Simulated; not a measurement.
# AlPO₄ seen along its three axes

AlPO₄ in the trigonal space group P3₁21, with a = 4.887 Å and c = 10.851 Å. Cell and atoms were relaxed with LDA.

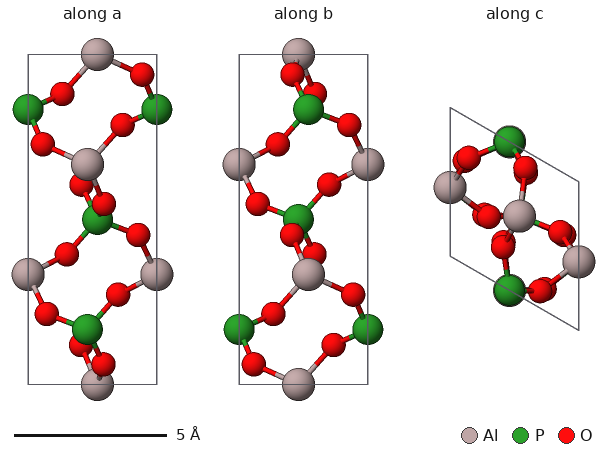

Down c the outline of the cell is a rhombus with angles of 60° and 120°, 4.89 Å on a side. The other two views show the cell's height c = 10.85 Å.

Atoms that lie behind one another merge in such a view: the 23 balls drawn show at 21 places down a, 21 places down b and 17 places down c.

Whether AlPO₄ takes this structure at room conditions isn't tested here.

Run time: 2.5 min on 1 thread of Intel Xeon Platinum 8488C (Sapphire Rapids), shared host (cell relaxation, LDA, AlPO4, 18 atoms, k-mesh 6×6×3, cutoff 420 eV).
